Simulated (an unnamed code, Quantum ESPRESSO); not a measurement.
**CsI (Fm-3m): from Born charge to LO-TO splitting**

How high does the longitudinal optical mode of CsI (Fm-3m) lie, given the transverse one, the Born charge and ε∞?

Method: DFT LDA, scalar-relativistic, plane waves, PseudoDojo norm-conserving pseudopotentials, in Quantum ESPRESSO 8.0 development, patched.

## 1. The relaxed structure

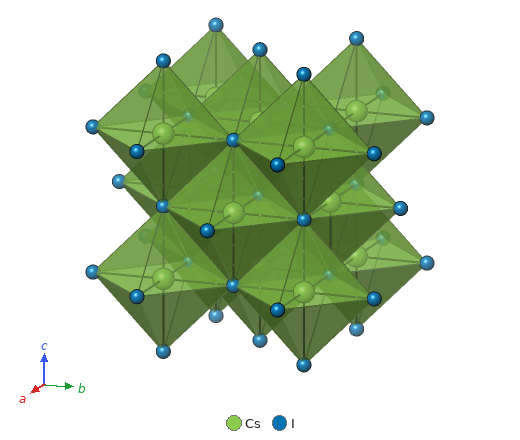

The cell as given, slightly off an axis (caesium green, iodine blue). This picture shows the conventional cell, with its axes. Some periodic images of atoms are drawn too.

Structure file:

```cif
data_structure
_symmetry_space_group_name_H-M 'P 1'
_symmetry_Int_Tables_number 1
_cell_length_a 5.2716
_cell_length_b 5.2716
_cell_length_c 5.2716
_cell_angle_alpha 60.000
_cell_angle_beta 60.000
_cell_angle_gamma 60.000
_cell_volume 103.59
loop_
_atom_site_label
_atom_site_type_symbol
_atom_site_fract_x
_atom_site_fract_y
_atom_site_fract_z
_atom_site_occupancy
Cs1 Cs 0.00000 0.00000 0.00000 1
I2 I 0.50000 0.50000 0.50000 1
```

This is the cell after its relaxation at this level of theory, not the database cell from which that began.

## 2. What the response run gave

A linear-response run on the relaxed cell, with the response to an electric field; only its zone-centre results are used. Cutoff 70 Ry, k mesh 4×4×4.

The log of the run:

```text
[banners, grids, parts of the stress and lines that vanish by symmetry left out]
Program PHONON v.8.0dev
     Dynamical matrices for q-points given in input
     (   1q-points):
[...]
Exchange-correlation= PW
                           (   1   4   0   0   0   0   0)
[...]
kinetic-energy cut-off    =      70.0000  Ry
     charge density cut-off    =     280.0000  Ry
     convergence threshold     =      1.0E-18
[...]
Exchange-correlation= PW
                           (   1   4   0   0   0   0   0)
[...]
q = (   0.0000000   0.0000000   0.0000000 )
     49 Sym.Ops. (with q -> -q+G )
     G cutoff = 1407.7208  (  55345 G-vectors)     FFT grid: ( 54, 54, 54)
     number of k points=     8
[...]
Mode symmetry, O_h (m-3m)  point group:
[...]
Dielectric constant
[...]
End of electric fields calculation
          Dielectric constant in cartesian axis
          (       3.061367297       0.000000000       0.000000000 )
          (       0.000000000       3.061367297      -0.000000000 )
          (       0.000000000      -0.000000000       3.061367297 )
          Effective charges (d Force / dE) in cartesian axis without acoustic sum rule applied (asr)
           atom    1  Cs    Mean Z*:        1.20560
      Ex  (        1.20560        0.00000        0.00000 )
      Ey  (        0.00000        1.20560       -0.00000 )
      Ez  (        0.00000       -0.00000        1.20560 )
           atom    2  I     Mean Z*:       -1.21560
      Ex  (       -1.21560        0.00000        0.00000 )
      Ey  (        0.00000       -1.21560       -0.00000 )
      Ez  (        0.00000       -0.00000       -1.21560 )
          Effective charges Sum: Mean:       -0.01000
[...]
Effective charges (d Force / dE) in cartesian axis with asr applied:
           atom    1  Cs    Mean Z*:        1.21060
[...]
atom    2  I     Mean Z*:       -1.21060
[...]
Dielectric constant from finite-differences
          (       3.061350454       0.000000000       0.000000000 )
          (       0.000000000       3.061350454      -0.000000000 )
          (       0.000000000      -0.000000000       3.061350454 )
[...]
(       0.000000000      -0.000000000       0.000000000 )
          (       0.000000000      -0.000000000       0.000000000 )
          (       0.000000000       0.000000000      -0.000000000 )
          (       0.000000000      -0.000000000       0.000000000 )
          (      -0.000000000       0.000000000      -0.000000000 )
          (       0.000000000       0.000000000       0.000000000 )
          (      -0.000000000      -0.000000000      -0.000000000 )
          (       0.000000000      -0.000000000       0.000000000 )
[...]
(      -0.000000000      -0.000000000      -0.000000000 )
          (       0.000000000       0.000000000       0.000000000 )
          (      -0.000000000      -0.000000000      -0.000000000 )
          (       0.000000000       0.000000000       0.000000000 )
          (      -0.000000000      -0.000000000      -0.000000000 )
[...]
Representation #   1 modes #   1   2   3
[...]
End of self-consistent calculation
     Convergence has been achieved
     Representation #   2 modes #   4   5   6
[...]
End of self-consistent calculation
     Convergence has been achieved
[...]
Dielectric constant in cartesian axis
          (       3.061367297       0.000000000       0.000000000 )
          (       0.000000000       3.061367297      -0.000000000 )
          (       0.000000000      -0.000000000       3.061367297 )
          Effective charges (d Force / dE) in cartesian axis without acoustic sum rule applied (asr)
           atom    1  Cs    Mean Z*:        1.20560
      Ex  (        1.20560        0.00000        0.00000 )
      Ey  (        0.00000        1.20560       -0.00000 )
      Ez  (        0.00000       -0.00000        1.20560 )
           atom    2  I     Mean Z*:       -1.21560
      Ex  (       -1.21560        0.00000        0.00000 )
      Ey  (        0.00000       -1.21560       -0.00000 )
      Ez  (        0.00000       -0.00000       -1.21560 )
          Effective charges Sum: Mean:       -0.01000
[...]
Effective charges (d Force / dE) in cartesian axis with asr applied:
           atom    1  Cs    Mean Z*:        1.21060
[...]
atom    2  I     Mean Z*:       -1.21060
[...]
q = (    0.000000000   0.000000000   0.000000000 )
[...]
freq (    1) =       0.005967 [THz] =       0.199045 [cm-1]
     freq (    2) =       0.005967 [THz] =       0.199045 [cm-1]
     freq (    3) =       0.005967 [THz] =       0.199045 [cm-1]
     freq (    4) =       2.147551 [THz] =      71.634594 [cm-1]
     freq (    5) =       2.147551 [THz] =      71.634594 [cm-1]
     freq (    6) =       2.147551 [THz] =      71.634594 [cm-1]
[...]
Mode symmetry, O_h (m-3m)  point group:
     freq (   1-   3) =          0.2  [cm-1]   --> T_1u G_15  G_4- I
     freq (   4-   6) =         71.6  [cm-1]   --> T_1u G_15  G_4- I

   JOB DONE.
```

| quantity | value |
| --- | --- |
| cell volume Ω (Å³) | 103.591 |
| mass of Cs (u) | 132.905 |
| mass of I (u) | 126.904 |
| Born charge of Cs, raw (e) | 1.206 |
| Born charge of I, raw (e) | -1.216 |
| ε∞ | 3.061 |
| ω(TO) after the sum rule (cm⁻¹) | 71.6 |

## 3. The calculation

The charges must sum to zero over the cell; taking off their mean, -0.005 e, leaves Z* = 1.211 e on Cs. In the polar mode Cs moves against I, so the reduced mass is μ = 132.91 × 126.90 / 259.81 = 64.918 u.

A longitudinal wave builds up a field that adds to the restoring force: ω(LO)² = ω(TO)² + 4π Z*² / (μ Ω ε∞), in Hartree atomic units. With μ = 118338 electron masses and Ω = 699.06 bohr³ the second term is 7.2719e-08 Ha², or 3503 cm⁻² (1 Ha = 219474.6 cm⁻¹).

So ω(LO) = √(5131 + 3503) = 92.9 cm⁻¹, and by the Lyddane-Sachs-Teller relation ε₀ = ε∞ (ω(LO)/ω(TO))² = 5.15.

## 4. Check against the program

The analysis program adds the same non-analytic term to the full matrix, here for q along (1 0 0).

The log of the run:

```text
[banner, memory and clock lines left out]
Program DYNMAT v.8.0dev

     Reading Dynamical Matrix from file g.dyn
     ...Force constants read
     ...epsilon and Z* read
     ...Raman cross sections read

     Polarizability (A^3 units)
     multiply by 0.592725 for Clausius-Mossotti correction (not under assume_isolated = 'mt')
        16.992852    0.000000    0.000000
         0.000000   16.992852   -0.000000
         0.000000   -0.000000   16.992852

     IR activities are in (D/A)^2/amu units

# mode   [cm-1]    [THz]      IR
    1     -0.00   -0.0000    0.0000
    2     -0.00   -0.0000    0.0000
    3     -0.00   -0.0000    0.0000
    4     71.63    2.1475    0.5208
    5     71.63    2.1475    0.5208
    6     92.92    2.7857    0.5208
```

ε₀ comes from the program's run without a direction of q.

| quantity | by hand | program |
| --- | --- | --- |
| ω(LO) (cm⁻¹) | 92.9 | 92.9 |
| ε₀ | 5.15 | 5.15 |

## 5. Summary of results

- TO mode: 71.63 cm⁻¹
- LO mode: 92.92 cm⁻¹
- static dielectric constant: 5.151

The LO mode of CsI (Fm-3m) lies at 93 cm⁻¹, 21 cm⁻¹ above the TO mode; the formula meets the program within 0.1 cm⁻¹, as it must for a cubic crystal with one polar mode. ω(LO)² − ω(TO)² goes with Z*²/ε∞: an error of 5 % in ε∞ would move the LO mode by 0.9 cm⁻¹, and semilocal functionals tend to overestimate ε∞. These are harmonic values at zero temperature, at the volume of this functional, for the structure held cubic; stability elsewhere in the zone is no part of this calculation.

Wall times in the study that this comes from, which may hold more runs than are used here (LDA, CsI, 2 atoms, k-mesh 4×4×4, cutoff 70 Ry), on shared hosts:

| program | run | hardware | runs | wall time |
| --- | --- | --- | --- | --- |
| Quantum ESPRESSO's pw.x | SCF | 2 MPI ranks of Intel Xeon Platinum 8375C at 2.90GHz (Ice Lake) | 1 | 11 s |
| Quantum ESPRESSO's ph.x | phonons by linear response | 2 MPI ranks of Intel Xeon Platinum 8375C at 2.90GHz (Ice Lake) | 1 | 5.3 min |
| Quantum ESPRESSO's dynmat.x | zone-centre modes, IR and Raman | 1 thread of Intel Xeon Platinum 8375C at 2.90GHz (Ice Lake) | 2 | 0.56 to 0.57 s each |

Each time is that of one step. Some steps read the files of earlier runs, which need not all be listed here.

[Host names and launcher messages were left out of these logs when they were recorded.]

[Logs are printed without paths, hosts, clocks, repeated set-up lines and the standing remarks that a program may print on its own settings, such as how far it seeks lower states.]

[Hosts, paths, dates, database ids (printed as entryN), source tags and the programs' standing remarks are cut or masked in the printed files.]
